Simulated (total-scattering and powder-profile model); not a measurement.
# How small crystallites broaden the lines of ZnAs

ZnAs in the orthorhombic space group Pbca; a = 5.673 Å, b = 7.275 Å and c = 7.557 Å. The lines were simulated for Cu Kα₁ and Kα₂ radiation with everything equal but the crystallites: large ones, ones of 30 nm and 20 nm, and ones with a microstrain of 0.4 %. The left panel shows the shape that the simulation gives one line, without its neighbours; the right one shows the widths of all lines. All widths are those of the Kα₁ line alone; the Kα₂ line beside it widens the peak that is measured.

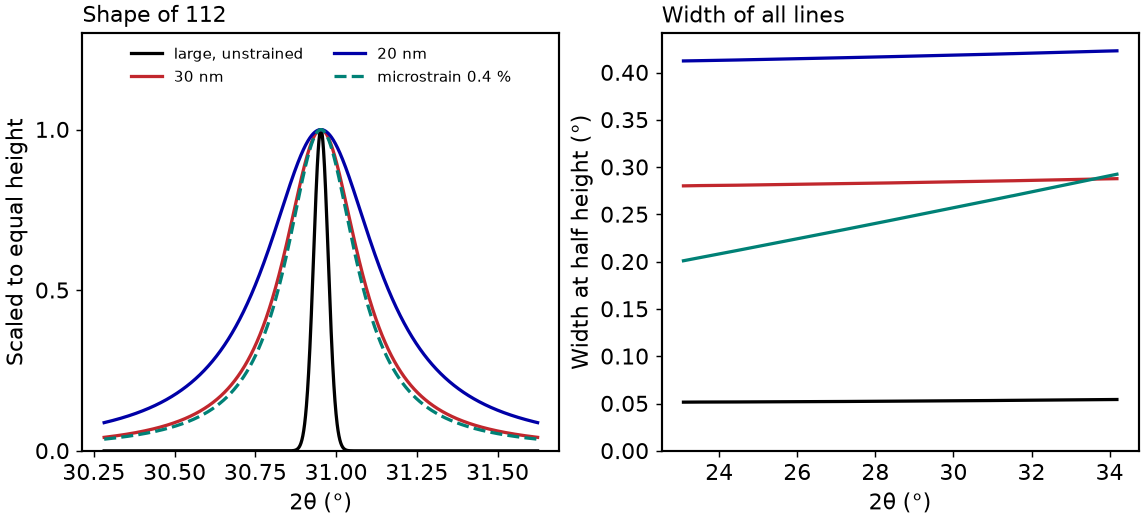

(112) at 31.0° is 0.053° wide for large, unstrained crystallites, which is the instrument's share, and 0.419° for crystallites of 20 nm. Scherrer's formula D = 0.9λ/(β cos θ), with the difference of 0.366° as β, gives 23 nm against the 20 nm put in; the two widths don't simply add, since the instrument's part is Gaussian and that of the size Lorentzian. Microstrain, a spread of the lattice constants, broadens lines by 4ε tan θ and so acts most at high angles (0.201° to 0.292° wide over this range at 0.4 %), while the size broadens them by 1/cos θ, nearly evenly at low angles. That difference tells the two apart.
